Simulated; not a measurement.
# SiC (F-43m): seeking the equilibrium cell

Where does the pressure of SiC (F-43m) vanish?

Computed with an electronic-structure code (DFT PBE, scalar-relativistic, plane waves, PAW, unless a step's input says otherwise).

**Measured values to compare with.**

From “On-Demand CMOS-Compatible Fabrication of Ultrathin Self-Aligned SiC Nanowire Arrays”, 2018, pmc:6267454, for a powder of SiC: lattice constant a 4.3589 Å.

The runs below are set against these values where they give the same quantity.

## Step 1: The system as given

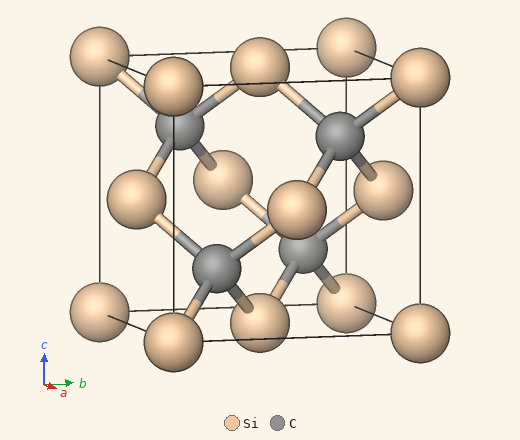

The starting structure, seen slightly off an axis (silicon light orange, carbon grey). Atoms on the faces are drawn again on the opposite ones. The cell drawn here is the conventional one.

As a file:

```cif
data_structure
_symmetry_space_group_name_H-M 'F-43m'
_symmetry_Int_Tables_number 216
_cell_length_a 4.3580
_cell_length_b 4.3580
_cell_length_c 4.3580
_cell_angle_alpha 90.000
_cell_angle_beta 90.000
_cell_angle_gamma 90.000
_cell_volume 82.77
loop_
_atom_site_label
_atom_site_type_symbol
_atom_site_symmetry_multiplicity
_atom_site_Wyckoff_symbol
_atom_site_fract_x
_atom_site_fract_y
_atom_site_fract_z
_atom_site_occupancy
Si1 Si 4 a 0.00000 0.00000 0.00000 1
C1 C 4 d 0.25000 0.25000 0.75000 1
```

## Step 2: First run, at the start cell

The input, input.yaml:

```yaml
crystal:
  lattice:
    - [0.0, 2.179, 2.179]
    - [2.179, 0.0, 2.179]
    - [2.179, 2.179, 0.0]
  atoms:
    - { symbol: Si, position: [0.0, 0.0, 0.0] }
    - { symbol: C, position: [0.25, 0.25, 0.25] }
basis:
  ecutwfc: 420
  ecutrho_ratio: 4
kpoints:
  mp_grid: { grid: [18, 18, 18] }
hamiltonian:
  xc: pbe
scf:
  occupations: { method: gaussian, width: 0.05 }
output:
  forces: true
  stress: true
  eigenvalues: true
```

The run is started by

```
$ dft run input.yaml --threads 1 --pin off --max-ram 2560MiB --backend cpu --events-out ev --progress --plain --runs-dir out
```

What it wrote:

```text
Warning: RAYON_NUM_THREADS=1 ignored (pool sized by the plan → 1); use --threads N
Engine: dft, x86_64-unknown-linux-gnu
Pseudopotentials: kind: paw
Pseudopotential: Si, paw, valence charge 4, recommended cutoff 420 eV (normal), Si.paw
Pseudopotential: C, paw, valence charge 4, recommended cutoff 420 eV (normal), C.paw
Functional definition: PBE
  parameter kappa = 0.804
  parameter beta = 0.06672455060314922
  exchange = pbe_x(kappa = kappa, mu = beta*pi^2/3)
  correlation = pbe_c(beta = beta)
Crystal: 2 atoms, lattice volume = 20.692 Å³
Basis set: ecut = 420 eV, 411 PW (Γ), exchange–correlation on 48×48×48 points (8 copies of the dense FFT grid, shifted against one another)
Bands: 8, of which v1, the nominal top of the filled ones, is band 4 counted from 1 (3 counted from 0)
Symmetry: 24 space group operations
Space group: F-43m (ITA 216), of the structure as read, at distance tolerance 2.7e-5 Å
k-points: 195 of 5832 (time reversal used)
Non-local potential: Si, projectors of the file, l = 0: 2, l = 1: 2, l = 2: 2
Non-local potential: C, projectors of the file, l = 0: 2, l = 1: 2, l = 2: 1
PAW form: soft (Blöchl's): semilocal exchange-correlation on the pseudo side does not see the compensation charge
PAW one-centre angular grid: Si, 110 points (default); XC on 64 Gauss nodes
PAW one-centre angular grid: C, 110 points (default); XC on 64 Gauss nodes
Initial density: superposition of atomic densities (neutral atoms: chi_scale 0, normalization atom), corrected by the library's trained network
Initial wavefunctions: pseudopotential atomic-orbital guess
Functional: x = pbe(κ = 0.804, μ = 0.2195149727645171), c = pbe(β = 0.06672455060314922)
SCF iter   1: F=—  HF=-887.157147 eV  |F-HF|=—  |Δ(HF+E_count)|=         —  Δρ=2.26e-3  dr2=1.09e-3  ethr=1.77e-3  ⟨swp⟩=5.5  Hψ=12768  notcnv=0
preconditioner: auto → none  [insulator: Δε(μ)=1.336 eV  Ē_g=14.040 eV  σ=0.050 eV  W_gap=1.00  n_scr=0 (ndim 8)  ℏωp=23.1 eV  f_vac=0.000  D(μ)=0.00/eV (n_scr^D=0)  ε∞_Penn≈3.7]
SCF iter   2: F=—  HF=-887.157093 eV  |F-HF|=—  |Δ(HF+E_count)|=   5.45e-5  Δρ=8.43e-4  dr2=9.10e-5  ethr=1.36e-5  ⟨swp⟩=2.0  Hψ=3673  notcnv=0
SCF iter   3: F=—  HF=-887.157104 eV  |F-HF|=—  |Δ(HF+E_count)|=   1.17e-5  Δρ=3.61e-4  dr2=6.75e-6  ethr=1.14e-6  ⟨swp⟩=2.6  Hψ=2318  notcnv=0
SCF iter   4: F=—  HF=-887.157131 eV  |F-HF|=—  |Δ(HF+E_count)|=   2.64e-5  Δρ=3.98e-5  dr2=2.84e-7  ethr=8.44e-8  ⟨swp⟩=2.1  Hψ=2282  notcnv=0
iter 5 did not close the SCF: its close was put off for the readings that it lacked (scf_convergence_deferred on its scf_iter line)
SCF iter   5: F=-887.157131 eV  HF=-887.157131 eV  |F-HF|=7.28e-10  |Δ(HF+E_count)|=   1.42e-7  Δρ=3.19e-6  dr2=1.53e-9  ethr=3.56e-9  ⟨swp⟩=2.1  Hψ=2311  notcnv=0
SCF iter   6: F=-887.157131 eV  HF=-887.157131 eV  |F-HF|=4.14e-11  |Δ(HF+E_count)|=   1.22e-9  Δρ=4.89e-7  dr2=3.47e-11  ethr=1.91e-11  ⟨swp⟩=1.3  Hψ=4801  notcnv=0
SCF 1 converged in 6 iterations: F = -887.157131 eV  dr2 = 3.47e-11
SCF converged after 6 iterations
Free energy (F): -887.157131 eV
Harris-Foulkes:  -887.157131 eV  (|F-HF|=4.14e-11)
Internal energy: -887.157131 eV  (E = F + TS)
E sigma→0 (E₀):  -887.157131 eV
Fermi energy:    10.159222 eV
--- Per-component energies (eV) ---
  E_band       = 28.693513
  E_kinetic    = 135.722024
  E_local      = -104.406717  (includes V_loc(G=0)·N_el)
  E_nonlocal   = 51.849529
  E_hartree    = 32.056261
  E_xc         = -105.503180
  E_vxc        = -109.369780  (∫ρ·V_xc dr)
  E_paw        = -612.091279  (= ΣΔE_a)
  E_vpaw       = -9.214041  (= ΣTr[D̂ρ^β])
  E_aug_tail   = 0.000011  (compensation charges beyond the density's cutoff)
  E_ewald      = -284.783780
  E_smearing   = -0.000000  (= −TS)
  E_closure    = -0.000000  (closes the sum)
  Σ components = -887.157131   (vs F -887.157131, Δ=0.00e0)
--- Forces (eV/Å), atoms counted from 1 ---
  atom   1  Si     0.00000000    -0.00000000     0.00000000
  atom   2  C     -0.00000000     0.00000000    -0.00000000
  max |Σ_I F_I| component: 2.22e-16 eV/Å
--- Stress (GPa, compression-positive) ---
        3.267932      -0.000000      -0.000000
        0.000000       3.267932       0.000000
       -0.000000       0.000000       3.267932
  P = ⅓ Tr σ = 3.2679 GPa (32.679 kbar)
--- Band table (eV; the first three rows and the last of 195) ---
  k-point 0: bands = ["-5.9244", "9.4794", "9.4794", "9.4794", "15.6931", "16.7892", "16.7892", "16.7892"]
  k-point 1: bands = ["-5.8639", "9.1392", "9.4361", "9.4361", "15.8416", "16.8296", "16.8712", "16.8712"]
  k-point 2: bands = ["-5.6833", "8.2667", "9.3173", "9.3173", "15.9594", "17.0795", "17.0795", "17.1598"]
  k-point 194: bands = ["-0.6826", "2.4193", "4.5552", "4.8304", "14.5101", "18.2078", "19.1149", "19.9877"]
```

It took 1.8 s on 1 thread of Intel Xeon 6975P-C (Granite Rapids), shared host; peak memory 0.39 GiB.

Result: volume 10.346 Å³/atom, pressure 3.27 GPa, mesh gap 1.36 eV.

## Step 3: Volume adjusted, run 2

Changes to input.yaml since step 2:

```diff
@@ -2,5 +2,5 @@
   lattice:
-    - [0.0, 2.179, 2.179]
-    - [2.179, 0.0, 2.179]
-    - [2.179, 2.179, 0.0]
+    - [0.0, 2.1947105103, 2.1947105103]
+    - [2.1947105103, 0.0, 2.1947105103]
+    - [2.1947105103, 2.1947105103, 0.0]
   atoms:
```

The run is started by

```
$ dft run input.yaml --threads 1 --pin off --max-ram 2560MiB --backend cpu --events-out ev --progress --plain --runs-dir out
```

What it wrote:

```text
Warning: RAYON_NUM_THREADS=1 ignored (pool sized by the plan → 1); use --threads N
Engine: dft, x86_64-unknown-linux-gnu
Pseudopotentials: kind: paw
Pseudopotential: Si, paw, valence charge 4, recommended cutoff 420 eV (normal), Si.paw
Pseudopotential: C, paw, valence charge 4, recommended cutoff 420 eV (normal), C.paw
Functional definition: PBE
  parameter kappa = 0.804
  parameter beta = 0.06672455060314922
  exchange = pbe_x(kappa = kappa, mu = beta*pi^2/3)
  correlation = pbe_c(beta = beta)
Crystal: 2 atoms, lattice volume = 21.143 Å³
Basis set: ecut = 420 eV, 411 PW (Γ), exchange–correlation on 48×48×48 points (8 copies of the dense FFT grid, shifted against one another)
Bands: 8, of which v1, the nominal top of the filled ones, is band 4 counted from 1 (3 counted from 0)
Symmetry: 24 space group operations
Space group: F-43m (ITA 216), of the structure as read, at distance tolerance 2.8e-5 Å
k-points: 195 of 5832 (time reversal used)
Non-local potential: Si, projectors of the file, l = 0: 2, l = 1: 2, l = 2: 2
Non-local potential: C, projectors of the file, l = 0: 2, l = 1: 2, l = 2: 1
PAW form: soft (Blöchl's): semilocal exchange-correlation on the pseudo side does not see the compensation charge
PAW one-centre angular grid: Si, 110 points (default); XC on 64 Gauss nodes
PAW one-centre angular grid: C, 110 points (default); XC on 64 Gauss nodes
Initial density: superposition of atomic densities (neutral atoms: chi_scale 0, normalization atom), corrected by the library's trained network
Initial wavefunctions: pseudopotential atomic-orbital guess
Functional: x = pbe(κ = 0.804, μ = 0.2195149727645171), c = pbe(β = 0.06672455060314922)
SCF iter   1: F=—  HF=-887.159766 eV  |F-HF|=—  |Δ(HF+E_count)|=         —  Δρ=2.47e-3  dr2=1.40e-3  ethr=1.77e-3  ⟨swp⟩=5.5  Hψ=12746  notcnv=0
preconditioner: auto → none  [insulator: Δε(μ)=1.353 eV  Ē_g=13.842 eV  σ=0.050 eV  W_gap=1.00  n_scr=0 (ndim 8)  ℏωp=22.8 eV  f_vac=0.000  D(μ)=0.00/eV (n_scr^D=0)  ε∞_Penn≈3.7]
SCF iter   2: F=—  HF=-887.159622 eV  |F-HF|=—  |Δ(HF+E_count)|=   1.45e-4  Δρ=9.29e-4  dr2=1.26e-4  ethr=1.75e-5  ⟨swp⟩=1.9  Hψ=3669  notcnv=0
SCF iter   3: F=—  HF=-887.159619 eV  |F-HF|=—  |Δ(HF+E_count)|=   2.56e-6  Δρ=3.70e-4  dr2=7.84e-6  ethr=1.58e-6  ⟨swp⟩=2.6  Hψ=2307  notcnv=0
SCF iter   4: F=—  HF=-887.159648 eV  |F-HF|=—  |Δ(HF+E_count)|=   2.91e-5  Δρ=4.28e-5  dr2=3.67e-7  ethr=9.80e-8  ⟨swp⟩=2.1  Hψ=2267  notcnv=0
iter 5 did not close the SCF: its close was put off for the readings that it lacked (scf_convergence_deferred on its scf_iter line)
SCF iter   5: F=-887.159649 eV  HF=-887.159649 eV  |F-HF|=1.49e-9  |Δ(HF+E_count)|=   1.38e-7  Δρ=3.16e-6  dr2=1.25e-9  ethr=4.58e-9  ⟨swp⟩=2.1  Hψ=2247  notcnv=0
SCF iter   6: F=-887.159649 eV  HF=-887.159649 eV  |F-HF|=2.56e-11  |Δ(HF+E_count)|=   1.96e-9  Δρ=4.76e-7  dr2=3.66e-11  ethr=1.56e-11  ⟨swp⟩=1.6  Hψ=4723  notcnv=0
SCF 1 converged in 6 iterations: F = -887.159649 eV  dr2 = 3.66e-11
SCF converged after 6 iterations
Free energy (F): -887.159649 eV
Harris-Foulkes:  -887.159649 eV  (|F-HF|=2.56e-11)
Internal energy: -887.159649 eV  (E = F + TS)
E sigma→0 (E₀):  -887.159649 eV
Fermi energy:    9.899784 eV
--- Per-component energies (eV) ---
  E_band       = 26.985049
  E_kinetic    = 134.562950
  E_local      = -105.720445  (includes V_loc(G=0)·N_el)
  E_nonlocal   = 51.584075
  E_hartree    = 32.268829
  E_xc         = -105.119684
  E_vxc        = -108.870341  (∫ρ·V_xc dr)
  E_paw        = -611.990188  (= ΣΔE_a)
  E_vpaw       = -9.108816  (= ΣTr[D̂ρ^β])
  E_aug_tail   = 0.000012  (compensation charges beyond the density's cutoff)
  E_ewald      = -282.745198
  E_smearing   = -0.000000  (= −TS)
  E_closure    = -0.000000  (closes the sum)
  Σ components = -887.159649   (vs F -887.159649, Δ=0.00e0)
--- Forces (eV/Å), atoms counted from 1 ---
  atom   1  Si     0.00000000    -0.00000000    -0.00000000
  atom   2  C     -0.00000000     0.00000000     0.00000000
  max |Σ_I F_I| component: 3.70e-17 eV/Å
--- Stress (GPa, compression-positive) ---
       -1.392194       0.000000      -0.000000
       -0.000000      -1.392194       0.000000
       -0.000000       0.000000      -1.392194
  P = ⅓ Tr σ = -1.3922 GPa (-13.922 kbar)
--- Band table (eV; the first three rows and the last of 195) ---
  k-point 0: bands = ["-6.0252", "9.2104", "9.2104", "9.2104", "15.1731", "16.3721", "16.3721", "16.3721"]
  k-point 1: bands = ["-5.9658", "8.8698", "9.1672", "9.1672", "15.3288", "16.4067", "16.4528", "16.4528"]
  k-point 2: bands = ["-5.7883", "8.0007", "9.0488", "9.0488", "15.4752", "16.6589", "16.6589", "16.7096"]
  k-point 194: bands = ["-0.8948", "2.1830", "4.3799", "4.6427", "14.2111", "17.7749", "18.6697", "19.5515"]
```

It took 1.7 s on 1 thread of Intel Xeon 6975P-C (Granite Rapids), shared host; peak memory 0.38 GiB.

Read off: volume 10.571 Å³/atom, pressure -1.39 GPa, gap on the mesh 1.38 eV.

## Step 4: Next volume, run 3

Changes to input.yaml since step 3:

```diff
@@ -2,5 +2,5 @@
   lattice:
-    - [0.0, 2.1947105103, 2.1947105103]
-    - [2.1947105103, 0.0, 2.1947105103]
-    - [2.1947105103, 2.1947105103, 0.0]
+    - [0.0, 2.1898433566, 2.1898433566]
+    - [2.1898433566, 0.0, 2.1898433566]
+    - [2.1898433566, 2.1898433566, 0.0]
   atoms:
```

The run is started by

```
$ dft run input.yaml --threads 1 --pin off --max-ram 2560MiB --backend cpu --events-out ev --progress --plain --runs-dir out
```

What it wrote (excerpt; [...] marks lines left out):

```text
Warning: RAYON_NUM_THREADS=1 ignored (pool sized by the plan → 1); use --threads N
[...]
Pseudopotentials: kind: paw
Pseudopotential: Si, paw, valence charge 4, recommended cutoff 420 eV (normal), Si.paw
Pseudopotential: C, paw, valence charge 4, recommended cutoff 420 eV (normal), C.paw
Functional definition: PBE
[...]
Crystal: 2 atoms, lattice volume = 21.002 Å³
Basis set: ecut = 420 eV, 411 PW (Γ), exchange–correlation on 48×48×48 points (8 copies of the dense FFT grid, shifted against one another)
Bands: 8, of which v1, the nominal top of the filled ones, is band 4 counted from 1 (3 counted from 0)
Symmetry: 24 space group operations
Space group: F-43m (ITA 216), of the structure as read, at distance tolerance 2.8e-5 Å
k-points: 195 of 5832 (time reversal used)
[...]
SCF iter   1: F=—  HF=-887.160345 eV  |F-HF|=—  |Δ(HF+E_count)|=         —  Δρ=2.40e-3  dr2=1.29e-3  ethr=1.77e-3  ⟨swp⟩=5.5  Hψ=12759  notcnv=0
[...]
SCF iter   6: F=-887.160263 eV  HF=-887.160263 eV  |F-HF|=3.06e-11  |Δ(HF+E_count)|=   1.73e-9  Δρ=4.77e-7  dr2=3.58e-11  ethr=1.61e-11  ⟨swp⟩=1.5  Hψ=4711  notcnv=0
[...]
SCF converged after 6 iterations
Free energy (F): -887.160263 eV
[...]
E sigma→0 (E₀):  -887.160263 eV
Fermi energy:    9.979543 eV
[...]
--- Forces (eV/Å), atoms counted from 1 ---
  atom   1  Si     0.00000000    -0.00000000     0.00000000
  atom   2  C     -0.00000000     0.00000000    -0.00000000
[...]
--- Stress (GPa, compression-positive) ---
        0.006367       0.000000      -0.000000
        0.000000       0.006367       0.000000
        0.000000       0.000000       0.006367
  P = ⅓ Tr σ = 0.0064 GPa (0.064 kbar)
--- Band table (eV; the first three rows and the last of 195) ---
  k-point 0: bands = ["-5.9943", "9.2931", "9.2931", "9.2931", "15.3332", "16.5002", "16.5002", "16.5002"]
[...]
```

It took 1.6 s on 1 thread of Intel Xeon 6975P-C (Granite Rapids), shared host; peak memory 0.39 GiB.

In short: volume 10.501 Å³/atom, pressure 0.01 GPa, mesh gap 1.37 eV.

## Step 5: The runs together

```csv
run,functional,volume (Å³/atom),pressure (GPa),energy from the first of its functional (meV/atom),k mesh
1,PBE,10.346,3.27,0.0,18×18×18
2,PBE,10.571,-1.39,-1.3,18×18×18
3,PBE,10.501,0.01,-1.6,18×18×18
```

## Step 6: Outcome

```
         quantity                                                                      value
           volume                                                             10.501 Å³/atom
         pressure                                                                   0.01 GPa
conventional cell  a = 4.380 Å, b = 4.380 Å, c = 4.380 Å, α = 90.00°, β = 90.00°, γ = 90.00°
  gap on the mesh                                                                    1.37 eV
```

In words: The volume went from 10.35 to 10.50 Å³/atom (+1.5 %), where 0.01 GPa is left. Measured lattice constant a of SiC: 4.3589 Å (powder; quoted in “On-Demand CMOS-Compatible Fabrication of Ultrathin Self-Aligned SiC Nanowire Arrays”, 2018, pmc:6267454). This calculation gives 4.380 Å (+0.5 %). The calculation has no thermal expansion or zero-point motion.

The gaps are Kohn-Sham values of a semilocal functional, not quasiparticle or optical gaps. Such gaps usually fall short of the measured ones.
